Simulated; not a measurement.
**Run report: CH₁₀OSi₂, geometry relaxation**

The run: geometry relaxation of CH₁₀OSi₂. Method and program: RKS PBE0-D4/def2-SVP.

The input holds or restrains some coordinates. Forces given for the steps count only the free coordinates. Figures and captions count atoms from 1; the log counts them from 0 in places.

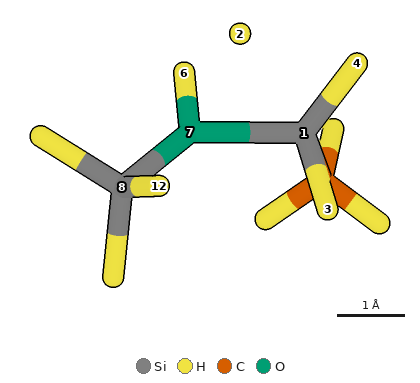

Fig. 1: The input geometry (stick view, seen at a tilt; atoms are numbered from 1 in the order of the input).

**Input file**
```yaml
crystal:
  periodic: [false, false, false]
  atoms:
    - {symbol: Si, position_ang: [-0.496400, 0.046200, -0.928300]}
    - {symbol: H, position_ang: [-0.624900, 1.900200, -0.287600]}
    - {symbol: H, position_ang: [-0.001000, -1.329700, -1.210700]}
    - {symbol: H, position_ang: [-0.346900, 0.660500, -2.235000]}
    - {symbol: C, position_ang: [-2.138500, -0.316100, -0.065100]}
    - {symbol: H, position_ang: [0.380500, 1.434400, 0.270900]}
    - {symbol: O, position_ang: [0.863300, 0.416100, 0.204300]}
    - {symbol: Si, position_ang: [2.197400, -0.288800, 0.850500]}
    - {symbol: H, position_ang: [-1.996800, -0.551100, 0.985600]}
    - {symbol: H, position_ang: [-2.820700, 0.522900, -0.126600]}
    - {symbol: H, position_ang: [-2.622000, -1.167500, -0.531200]}
    - {symbol: H, position_ang: [3.055500, -0.727900, -0.242700]}
    - {symbol: H, position_ang: [2.781200, 0.802500, 1.624700]}
    - {symbol: H, position_ang: [1.769100, -1.401600, 1.691200]}
basis:
  gaussian: {orbitals: def2-SVP}
hamiltonian: {xc: pbe0, dispersion: d4}
relax: {f_tol: 0.04, max_steps: 150, escape_saddle: false, constraints: [{distance: [0, 6]}, {distance: [1, 5]}, {distance: [0, 1]}, {distance: [5, 6]}]}
```

Launch command:
```bash
dft run in.yaml --threads 8 --pin off --events-out ev --progress --plain --max-ram 19148MiB
```

**The program's output**
```
Functional definition: PBE0
  name "PBE0"
  cite "Adamo & Barone, J. Chem. Phys. 110, 6158 (1999) doi:10.1063/1.478522"
  cite "Perdew, Burke & Ernzerhof, Phys. Rev. Lett. 77, 3865 (1996) doi:10.1103/PhysRevLett.77.3865"
  parent pbe
  parameter a = 0.25
  parameter kappa = 0.804
  parameter beta = 0.06672455060314922
  exchange = (1 - a)*pbe_x(kappa = kappa, mu = beta*pi^2/3) + a*exact_x
  correlation = pbe_c(beta = beta)
1194 factors; integrals over basis functions are off by at most 4.5e-4 eV
mean field evaluation 1: about -18977.5574 eV, gradient 5.3e1 eV
mean field evaluation 2: about -18973.3727 eV, gradient 6.9e1 eV
mean field evaluation 4: about -18983.3317 eV, gradient 3.0e0 eV
mean field evaluation 8: about -18983.3573 eV, gradient 5.7e-2 eV
mean field -18983.35733971 eV, -697.6255148527 hartree, gradient 8.6e-5 eV, S^2 0.000000; 0 other end points of the search recorded, 0 dependent functions left out
the calculation of the forces begins
reference -18983.35737196 eV, -697.6255160379 hartree; 26, 26 occupied and 88, 88 virtual orbitals, 1194 factors
relax step   1: F+E_penalty+E_count = -18983.61141112 eV  Δ(F+E_penalty+E_count) = +0.000e0 eV  max|allowed force component| = 1.055e0 eV/Å  Δτ_max = 0.0000 Å  (23 SCF iters, accepted)
  distance Si 0 - O 6 held at 1.807870 Å   reaction = +7.2143e-1 eV/Å
  distance H 1 - H 5 held at 1.240855 Å   reaction = +1.2718e0 eV/Å
  distance Si 0 - H 1 held at 1.965789 Å   reaction = +1.6326e-1 eV/Å
  distance H 5 - O 6 held at 1.128923 Å   reaction = +3.9790e-1 eV/Å
these checks for a lower state are left out or cut short: starts, cluster_reference, orbital_swaps, neighbouring_geometries, increment
1194 factors; integrals over basis functions are off by at most 5.0e-4 eV
mean field evaluation 16: about -18983.4912 eV, gradient 3.7e0 eV
mean field -18983.52455052 eV, -697.6316597367 hartree, gradient 4.0e-5 eV, S^2 0.000000; 0 other end points of the search recorded, 0 dependent functions left out
the calculation of the forces begins
reference -18983.52458291 eV, -697.6316609270 hartree; 26, 26 occupied and 88, 88 virtual orbitals, 1194 factors
relax step   2: F+E_penalty+E_count = -18983.77620332 eV  Δ(F+E_penalty+E_count) = -1.648e-1 eV  max|allowed force component| = 7.323e-1 eV/Å  Δτ_max = 0.0918 Å  (24 SCF iters, accepted)
  distance Si 0 - O 6 held at 1.807870 Å   reaction = +8.1285e-2 eV/Å
  distance H 1 - H 5 held at 1.240855 Å   reaction = +1.2262e0 eV/Å
  distance Si 0 - H 1 held at 1.965789 Å   reaction = +1.6371e-1 eV/Å
  distance H 5 - O 6 held at 1.128923 Å   reaction = +7.4027e-2 eV/Å
these checks for a lower state are left out or cut short: starts, cluster_reference, orbital_swaps, neighbouring_geometries, increment
1194 factors; integrals over basis functions are off by at most 5.4e-4 eV
mean field -18983.54434238 eV, -697.6323870739 hartree, gradient 3.5e-5 eV, S^2 0.000000; 0 other end points of the search recorded, 0 dependent functions left out
the calculation of the forces begins
reference -18983.54437496 eV, -697.6323882713 hartree; 26, 26 occupied and 88, 88 virtual orbitals, 1194 factors
relax step   3: F+E_penalty+E_count = -18983.79454733 eV  Δ(F+E_penalty+E_count) = -1.834e-2 eV  max|allowed force component| = 2.872e-1 eV/Å  Δτ_max = 0.0632 Å  (24 SCF iters, accepted)
  distance Si 0 - O 6 held at 1.807870 Å   reaction = -2.6628e-1 eV/Å
  distance H 1 - H 5 held at 1.240855 Å   reaction = +1.0769e0 eV/Å
  distance Si 0 - H 1 held at 1.965789 Å   reaction = +1.6488e-1 eV/Å
  distance H 5 - O 6 held at 1.128923 Å   reaction = -1.3403e-1 eV/Å
these checks for a lower state are left out or cut short: starts, cluster_reference, orbital_swaps, neighbouring_geometries, increment
1194 factors; integrals over basis functions are off by at most 5.5e-4 eV
mean field -18983.55653431 eV, -697.6328351193 hartree, gradient 3.7e-5 eV, S^2 0.000000; 0 other end points of the search recorded, 0 dependent functions left out
the calculation of the forces begins
reference -18983.55656673 eV, -697.6328363107 hartree; 26, 26 occupied and 88, 88 virtual orbitals, 1194 factors
relax step   4: F+E_penalty+E_count = -18983.80745417 eV  Δ(F+E_penalty+E_count) = -1.291e-2 eV  max|allowed force component| = 1.486e-1 eV/Å  Δτ_max = 0.0578 Å  (23 SCF iters, accepted)
  distance Si 0 - O 6 held at 1.807870 Å   reaction = -2.1433e-1 eV/Å
  distance H 1 - H 5 held at 1.240855 Å   reaction = +1.0267e0 eV/Å
  distance Si 0 - H 1 held at 1.965789 Å   reaction = +2.1859e-1 eV/Å
  distance H 5 - O 6 held at 1.128923 Å   reaction = -2.2527e-1 eV/Å
these checks for a lower state are left out or cut short: starts, cluster_reference, orbital_swaps, neighbouring_geometries, increment
1194 factors; integrals over basis functions are off by at most 5.6e-4 eV
mean field evaluation 32: about -18983.5550 eV, gradient 8.9e-3 eV
mean field -18983.56086764 eV, -697.6329943660 hartree, gradient 3.8e-5 eV, S^2 0.000000; 0 other end points of the search recorded, 0 dependent functions left out
the calculation of the forces begins
reference -18983.56089994 eV, -697.6329955531 hartree; 26, 26 occupied and 88, 88 virtual orbitals, 1194 factors
relax step   5: F+E_penalty+E_count = -18983.81223480 eV  Δ(F+E_penalty+E_count) = -4.781e-3 eV  max|allowed force component| = 3.875e-2 eV/Å  Δτ_max = 0.0401 Å  (24 SCF iters, accepted)
```

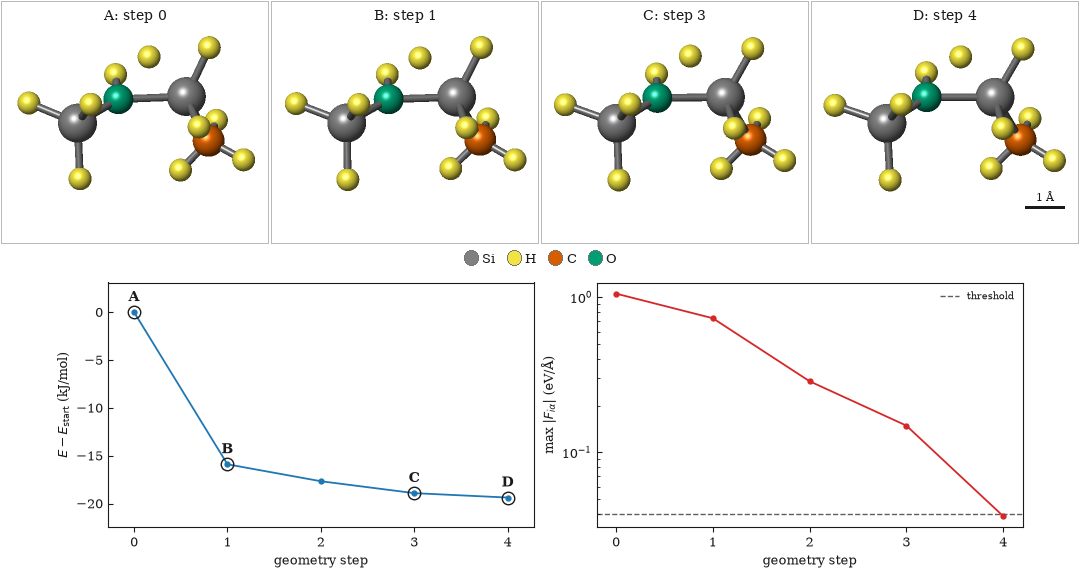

Fig. 2: Frames of the restrained relaxation (ball-and-stick view, seen at a tilt) above the curves, on which the letters mark them (the first geometry is step 0 here and step 1 in the log).

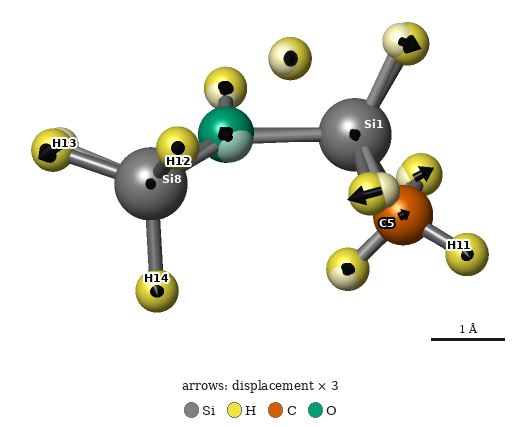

Fig. 3: Start (faint) and end (solid) with the displacements as black arrows, magnified 3 times (ball-and-stick view, seen at a tilt). The two geometries are laid on each other by the best rigid fit. The largest move after the best rigid fit is that of H13, 0.18 Å. By element the largest moves are H 0.18 Å, O 0.09 Å, C 0.06 Å, Si 0.05 Å. Among the contacts that change: O7–Si8 1.641 → 1.714 Å, Si1–H4 1.452 → 1.490 Å, Si1–H3 1.489 → 1.522 Å, Si8–H12 1.457 → 1.487 Å. Among the angles that change: H4–Si1–C5 125.6° → 118.5°, H6–O7–Si8 135.4° → 141.8°, Si1–O7–Si8 140.4° → 135.2°. The energy falls by 19.4 kJ/mol in 4 geometry steps. The largest force component goes from 1.1 to 0.039 eV/Å. (Atoms are counted from 1 in the order of the input.)

```
  distance Si 0 - O 6 held at 1.807870 Å   reaction = -2.4285e-1 eV/Å
  distance H 1 - H 5 held at 1.240855 Å   reaction = +9.8353e-1 eV/Å
  distance Si 0 - H 1 held at 1.965789 Å   reaction = +2.4278e-1 eV/Å
  distance H 5 - O 6 held at 1.128923 Å   reaction = -2.8439e-1 eV/Å
1194 factors; integrals over basis functions are off by at most 5.6e-4 eV
mean field -18983.56086764 eV, -697.6329943660 hartree, gradient 3.8e-5 eV, S^2 0.000000; 1 other end points of the search recorded, 0 dependent functions left out
the calculation of the forces begins
reference -18983.56089994 eV, -697.6329955531 hartree; 26, 26 occupied and 88, 88 virtual orbitals, 1194 factors
Total energy: -18983.81226710 eV, -697.6422331258 hartree
Atom 0 at    -0.503345     0.061913    -0.877342 Å, force    -0.220710     0.172545    -0.086849 eV/Å
Atom 1 at    -0.705835     1.925154    -0.284336 Å, force     0.866409    -0.561409     0.345423 eV/Å
Atom 2 at     0.104366    -1.318661    -1.082253 Å, force     0.011306     0.001187     0.009378 eV/Å
Atom 3 at    -0.464202     0.635879    -2.252012 Å, force     0.012461     0.001910     0.014162 eV/Å
Atom 4 at    -2.171138    -0.308223    -0.108998 Å, force    -0.021474    -0.027813     0.033071 eV/Å
Atom 5 at     0.327992     1.501103     0.255203 Å, force    -0.946344     0.576295    -0.412358 eV/Å
Atom 6 at     0.857247     0.504304     0.227860 Å, force     0.303167    -0.212588     0.139068 eV/Å
Atom 7 at     2.234715    -0.307056     0.846483 Å, force     0.010124     0.038753     0.000240 eV/Å
Atom 8 at    -2.037422    -0.498361     0.968654 Å, force     0.005562     0.009789    -0.011607 eV/Å
Atom 9 at    -2.871164     0.531948    -0.218010 Å, force     0.008238    -0.016183    -0.008763 eV/Å
Atom 10 at    -2.602279    -1.219477    -0.554012 Å, force     0.001031     0.020733    -0.004202 eV/Å
Atom 11 at     3.094841    -0.764029    -0.277303 Å, force    -0.012943     0.008751    -0.005109 eV/Å
Atom 12 at     2.935206     0.713321     1.672078 Å, force    -0.000157    -0.020211    -0.004202 eV/Å
Atom 13 at     1.800819    -1.457716     1.683990 Å, force    -0.016669     0.008241    -0.008251 eV/Å
Dipole moment:     0.321347    -0.214094     0.297615 e Å
```

**Trajectory as extended XYZ (Å, eV, eV/Å), 5 frames, from step=1 to step=5**
```
14
Properties=species:S:1:pos:R:3:forces:R:3 step=1 energy=-18983.61141
Si   -0.4964    0.0462   -0.9283   -0.5234   0.2303   1.0380
H    -0.6249    1.9002   -0.2876    0.7395  -0.4248   0.3992
H    -0.0010   -1.3297   -1.2107    0.3492  -0.4681   0.0223
H    -0.3469    0.6605   -2.2350   -0.1624   0.3595  -0.6704
C    -2.1385   -0.3161   -0.0651    0.3424   0.3256  -0.6522
H     0.3805    1.4344    0.2709   -1.1121   0.5456  -0.6217
O     0.8633    0.4161    0.2043   -1.2436   0.5188  -0.6490
Si    2.1974   -0.2888    0.8505    0.9461  -0.4939   0.4573
H    -1.9968   -0.5511    0.9856    0.2668  -0.0894   0.4789
H    -2.8207    0.5229   -0.1266   -0.3101   0.5221   0.0256
H    -2.6220   -1.1675   -0.5312   -0.1876  -0.5655  -0.2502
H     3.0555   -0.7279   -0.2427    0.4882  -0.2396  -0.3453
H     2.7812    0.8025    1.6247    0.4259   0.2670   0.3787
H     1.7691   -1.4016    1.6912   -0.0186  -0.4874   0.3889
14
Properties=species:S:1:pos:R:3:forces:R:3 step=2 energy=-18983.77620
Si   -0.5167    0.0442   -0.9162   -0.3530   0.1254   0.1946
H    -0.6771    1.8936   -0.2694    0.9233  -0.5738   0.3505
H     0.0494   -1.3383   -1.1627    0.0063  -0.0935  -0.0423
H    -0.4347    0.6836   -2.2480   -0.0498   0.0257  -0.1775
C    -2.1761   -0.2968   -0.0991    0.1326   0.0170  -0.2460
H     0.3503    1.4210    0.2413   -1.0671   0.7335  -0.3843
O     0.8566    0.4128    0.2004   -0.3953   0.2842  -0.1737
Si    2.2252   -0.2890    0.8541    0.7323  -0.4070   0.3409
H    -1.9993   -0.5166    0.9617    0.0212  -0.0332   0.1343
H    -2.8617    0.5554   -0.1604   -0.0226   0.1137  -0.0019
H    -2.6490   -1.1781   -0.5526   -0.0321  -0.1213  -0.0197
H     3.1275   -0.7457   -0.2271    0.0863  -0.0376  -0.1088
H     2.8642    0.7811    1.6561    0.0610   0.0685   0.0595
H     1.8411   -1.4270    1.7220   -0.0433  -0.1017   0.0741
14
Properties=species:S:1:pos:R:3:forces:R:3 step=3 energy=-18983.79455
Si   -0.5260    0.0552   -0.8943   -0.1843   0.0958  -0.3159
H    -0.6417    1.9282   -0.3087    0.6983  -0.6899   0.5305
H     0.0375   -1.3348   -1.1518    0.0310   0.0204   0.0338
H    -0.4727    0.6722   -2.2504   -0.0181  -0.0383   0.0009
C    -2.1909   -0.3045   -0.1109    0.0456   0.0643   0.0452
H     0.3299    1.4309    0.2816   -0.8344   0.7189  -0.5803
O     0.8521    0.4323    0.2134    0.0876  -0.0320   0.1967
Si    2.2472   -0.2936    0.8571    0.2872  -0.2133   0.1442
H    -2.0241   -0.5088    0.9599   -0.0565  -0.0039  -0.0098
H    -2.8799    0.5481   -0.1920    0.0045  -0.0211   0.0127
H    -2.6458   -1.2041   -0.5580    0.0458   0.0521   0.0073
H     3.1485   -0.7466   -0.2386   -0.0609   0.0286  -0.0042
H     2.9040    0.7684    1.6684   -0.0320  -0.0101  -0.0279
H     1.8618   -1.4427    1.7243   -0.0139   0.0286  -0.0333
14
Properties=species:S:1:pos:R:3:forces:R:3 step=4 energy=-18983.80745
Si   -0.5114    0.0603   -0.8852   -0.2198   0.1536  -0.1480
H    -0.6758    1.9300   -0.3007    0.7868  -0.6367   0.4561
H     0.0752   -1.3238   -1.1093    0.0381  -0.0211   0.0067
H    -0.4671    0.6520   -2.2509   -0.0006  -0.0104  -0.0157
C    -2.1776   -0.3060   -0.1094    0.0055   0.0122   0.0376
H     0.3239    1.4690    0.2717   -0.8743   0.6728  -0.5093
O     0.8570    0.4751    0.2210    0.1510  -0.1542   0.1361
Si    2.2382   -0.3057    0.8483    0.1486  -0.0145   0.0942
H    -2.0344   -0.5049    0.9649    0.0057   0.0083   0.0146
H    -2.8741    0.5383   -0.2044   -0.0041  -0.0066  -0.0120
H    -2.6174   -1.2127   -0.5544    0.0075   0.0246  -0.0229
H     3.1206   -0.7557   -0.2601   -0.0310  -0.0072  -0.0303
H     2.9157    0.7354    1.6655    0.0144  -0.0043   0.0111
H     1.8271   -1.4512    1.7031   -0.0277  -0.0164  -0.0181
14
Properties=species:S:1:pos:R:3:forces:R:3 step=5 energy=-18983.81224
Si   -0.5033    0.0619   -0.8773   -0.2207   0.1725  -0.0868
H    -0.7058    1.9252   -0.2843    0.8664  -0.5614   0.3454
H     0.1044   -1.3187   -1.0823    0.0113   0.0012   0.0094
H    -0.4642    0.6359   -2.2520    0.0125   0.0019   0.0142
C    -2.1711   -0.3082   -0.1090   -0.0215  -0.0278   0.0331
H     0.3280    1.5011    0.2552   -0.9463   0.5763  -0.4124
O     0.8572    0.5043    0.2279    0.3032  -0.2126   0.1391
Si    2.2347   -0.3071    0.8465    0.0101   0.0388   0.0002
H    -2.0374   -0.4984    0.9687    0.0056   0.0098  -0.0116
H    -2.8712    0.5319   -0.2180    0.0082  -0.0162  -0.0088
H    -2.6023   -1.2195   -0.5540    0.0010   0.0207  -0.0042
H     3.0948   -0.7640   -0.2773   -0.0129   0.0088  -0.0051
H     2.9352    0.7133    1.6721   -0.0002  -0.0202  -0.0042
H     1.8008   -1.4577    1.6840   -0.0167   0.0082  -0.0083
```

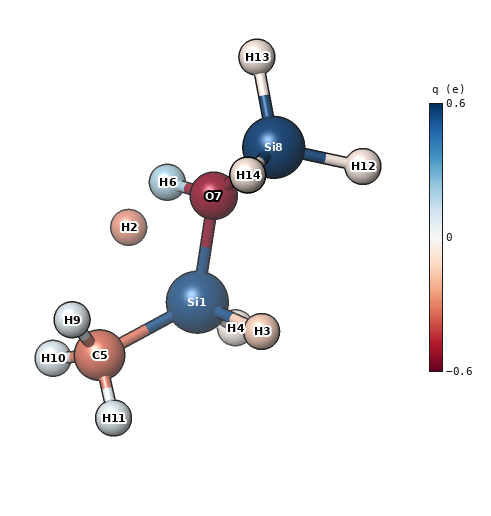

Fig. 4: Mulliken charges, as the colour of each atom (ball-and-stick view, seen at an oblique angle; atoms are numbered from 1 in the order of the input). By element: Si +0.55 to +0.57, H −0.30 to +0.21, C −0.34 and O −0.53 e.

**Results in brief**

| quantity | value |
| --- | --- |
| outcome | converged under the restraints of the input |
| total energy | −18983.8123 eV |
| mean-field energy | −18983.5609 eV |
| dispersion energy | −0.2514 eV |
| SCF solution under orbital rotations | stable |
| largest force (length of the vector) at the end, held atoms and coordinates included | 1.182 eV/Å |
| dipole moment | 2.34 D |
| hardware | 8 threads of Arm Neoverse V1, 23 GiB of memory available, shared host |
| wall time | 7 s (CPU time 40 s) |
| peak memory | 0.27 GiB |
